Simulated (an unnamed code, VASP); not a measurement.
# ZrTiGe2: VASP beside the unnamed code, part 2 of 2

Wanted: the spread between two codes on one cell, functional and k mesh. The cell is invented: As first built, before any earlier steps moved the atoms (in the runner's words): it takes the ZrTiC2 structure with some of its atoms replaced by other elements, volume scaled by an estimate. It may not be a known or stable phase. The cell is taken from a series of VASP runs on this material, whose earlier steps may have relaxed, scaled or displaced it; both programs get it as it stands. Valence electrons are named where the data sets of a main pair hold unlike numbers.

VASP 6.6.1 and the unnamed code.

So far: Starting point; the unnamed code: band structure, r2SCAN; VASP: band structure, r2SCAN.

## 3. VASP: band structure, r2SCAN (continued)

Level of this step: r2SCAN; plane waves and PAW (Zr_sv, Ge_d, Ti_sv); invented cell (VASP).

Numbers of over 12 decimals in the logs are rounded to 6 here.

OUTCAR, selected parts (step 3):

```text
ion  position               nearest neighbor table
   1  0.000  0.000  0.000-   3 2.72   2 2.72   3 2.72   3 2.72   2 2.72   2 2.72
   2  0.244  0.244  0.244-   4 2.60   4 2.60   4 2.60   1 2.72   1 2.72   1 2.72
   3  0.756  0.756  0.756-   4 2.60   4 2.60   4 2.60   1 2.72   1 2.72   1 2.72
   4  0.500  0.500  0.500-   2 2.60   3 2.60   2 2.60   2 2.60   3 2.60   3 2.60

  LATTYP: Found a trigonal (rhomboedric) cell.
 ALAT       =     6.3066435384
 COS(alpha) =     0.8148656274

 Subroutine GETGRP returns: Found 12 space group operations
 (whereof 12 operations were pure point group operations)

The static configuration has the point symmetry D_3d.

 Found     32 irreducible k-points:

   k-points           NKPTS =     32   k-points in BZ     NKDIM =     32   number of bands    NBANDS=     40

   dimension x,y,z NGX =    42 NGY =   42 NGZ =   42
   dimension x,y,z NGXF=    84 NGYF=   84 NGZF=   84

   ENCUT  =  410.0 eV  30.13 Ry    5.49 a.u.  10.41 10.41 10.41*2*pi/ulx,y,z

   NELECT =      52.0000    total number of electrons

 k-points in reciprocal lattice and weights: Automatic mesh
   0.00000000  0.00000000  0.00000000       0.005
   0.16666667  0.00000000 -0.00000000       0.028
   0.33333333  0.00000000 -0.00000000       0.028
   0.50000000 -0.00000000 -0.00000000       0.014
   0.16666667  0.16666667 -0.00000000       0.028
   0.33333333  0.16666667 -0.00000000       0.056
   0.50000000  0.16666667 -0.00000000       0.056
  -0.33333333  0.16666667 -0.00000000       0.056
  -0.16666667  0.16666667  0.00000000       0.028
[...]
-0.33333333  0.50000000  0.33333333       0.028
   0.50000000  0.50000000  0.50000000       0.005

 average (electrostatic) potential at core
       1 -81.3407       2 -75.4230       3 -75.4230       4 -77.9185

 E-fermi :   8.0354

 k-point     1 :       0.0000    0.0000    0.0000
  band No.  band energies     occupation
    ...
     21       2.8106      2.00000
     22       5.4700      2.00000
     23       5.4700      2.00000
     24       8.0420      0.93447
     25       8.0420      0.93446
     26       8.5145      0.00014
     27       8.6340      0.00001
     28       8.6340      0.00001
     29      10.1786      0.00000
     30      10.1786      0.00000
    ...

 k-point     2 :       0.1667    0.0000   -0.0000
  band No.  band energies     occupation
    ...
     22       5.3327      2.00000
     23       5.6412      2.00000
     24       6.8822      2.00000
     25       7.4449      1.99999
     26       7.5447      1.99989
     27       8.5381      0.00009
     28       8.7745      0.00000
     29       9.8489      0.00000
     30       9.9205      0.00000
     31      10.6731      0.00000
    ...

 k-point     3 :       0.3333    0.0000   -0.0000
  band No.  band energies     occupation
    ...
     22       4.7802      2.00000
     23       5.0932      2.00000
     24       5.9748      2.00000
     25       6.3341      2.00000
     26       6.8135      2.00000
     27       8.7247      0.00000
     28       9.2507      0.00000
     29       9.5609      0.00000
     30      10.1143      0.00000
     31      10.2988      0.00000
    ...

  Total       -0.2351536     -0.2351536      0.1964091     -0.0000000      0.0000000      0.0000000
  in kB       -5.0029329     -5.0029318      4.1786366     -0.0000000      0.0000003      0.0000000
  external PRESSURE =      -1.9424094 kB  Pullay stress =       0.0000000 kB

  energy-cutoff  :      410.00
  volume of cell :       75.31
      direct lattice vectors                 reciprocal lattice vectors
     1.918787216  1.107812561  5.904638827     0.260581265  0.150446680  0.056452780
    -1.918787216  1.107812561  5.904638827    -0.260581265  0.150446680  0.056452780
     0.000000000 -2.215624028  5.904638823     0.000000000 -0.300893359  0.056452808

 POSITION                                       TOTAL-FORCE (eV/Angst)
 -----------------------------------------------------------------------------------
      0.00000      0.00000      0.00000         0.000000      0.000000     -0.000000
      0.00000      0.00000      4.32095         0.000000      0.000000      0.006539
      0.00000      0.00000     13.39297         0.000000     -0.000000     -0.006539
      0.00000      0.00000      8.85696        -0.000000      0.000000      0.000000
 -----------------------------------------------------------------------------------
    total drift:                               -0.000000     -0.000000      0.000000

  FREE ENERGIE OF THE ION-ELECTRON SYSTEM (eV)
  ---------------------------------------------------
  free  energy   TOTEN  =       -66.2169671861 eV

  energy  without entropy=      -66.2092313827  energy(sigma->0) =      -66.21309928

 total charge
# of ion       s       p       d       tot
------------------------------------------
    1        2.144   5.981   1.618   9.743
    2        1.140   1.434  10.002  12.576
    3        1.140   1.434  10.002  12.576
    4        2.155   6.119   1.906  10.180
--------------------------------------------------
tot          6.579  14.968  23.529  45.075

[... 3 further parts left out ...]
```

The k-mesh is coarse for a metal. Spin-orbit coupling is off here; it would split degenerate levels.

## 4. Differences

Known differences besides the potentials themselves: VASP keeps PBE cores, the unnamed code makes them for the functional; the cutoff is 500 eV in the unnamed code and 410 eV in VASP; in our runs with r2SCAN, forces from VASP's data set Ti_sv part from the unnamed code's all-electron ones, so neither program is the reference here. Total energies have different zeros and are not compared.

The two programs side by side:

```csv
quantity,unnamed code,VASP,difference
pressure (GPa),0.03,-0.19,+0.22
pressure without the unnamed code's Pulay correction (GPa),-0.05,-0.19,+0.15
```

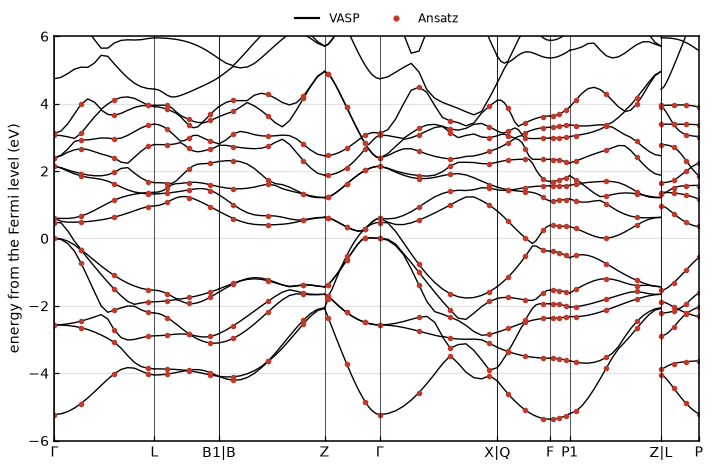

Bands from VASP (lines) and levels from the unnamed code (dots). Dots without a line are higher empty bands that the VASP plot leaves out.

At this near-relaxed geometry the largest component of a force difference is 14 meV/Å. Levels from 3 eV below to 2 eV above the Fermi level differ by 4 meV r.m.s. and 9 meV at most; each VASP level is matched to the nearest of the unnamed code, which flatters the figure a little. The unnamed code's pressure holds a Pulay correction of 0.07 GPa; VASP's holds none.

## 5. Outcome

* r.m.s. difference of levels near the Fermi level (band structure, r2SCAN): 4.3 meV

**Reading.** The r.m.s. difference of levels near the Fermi level is 4.3 meV (band structure, r2SCAN), within the 80 meV picked in this series as the mark of a large difference. Such differences can come from data sets, numerical settings and the points named under the comparisons, not from the functional's error against experiment.

Wall times of the underlying runs (SCF and bands, r2SCAN, ZrTiGe2, 4 atoms, k-mesh 6×6×6), on shared hosts:

| program | cutoff | hardware | wall time |
| --- | --- | --- | --- |
| VASP | 410 eV | 2 MPI ranks of Intel Xeon 6975P-C (Granite Rapids) | not given |
| unnamed code | 500 eV | 2 threads of Arm Neoverse V2 | 9.3 s |

[Lines on the potential files, build, host, timing and source positions are cut from VASP's logs without a mark.]

[Logs are printed without paths, hosts, clocks, repeated set-up lines and the standing remarks that a program may print on its own settings, such as how far it seeks lower states.]

[Hosts, paths, dates, database ids (printed as entryN), source tags and the programs' standing remarks are cut or masked in the printed files.]
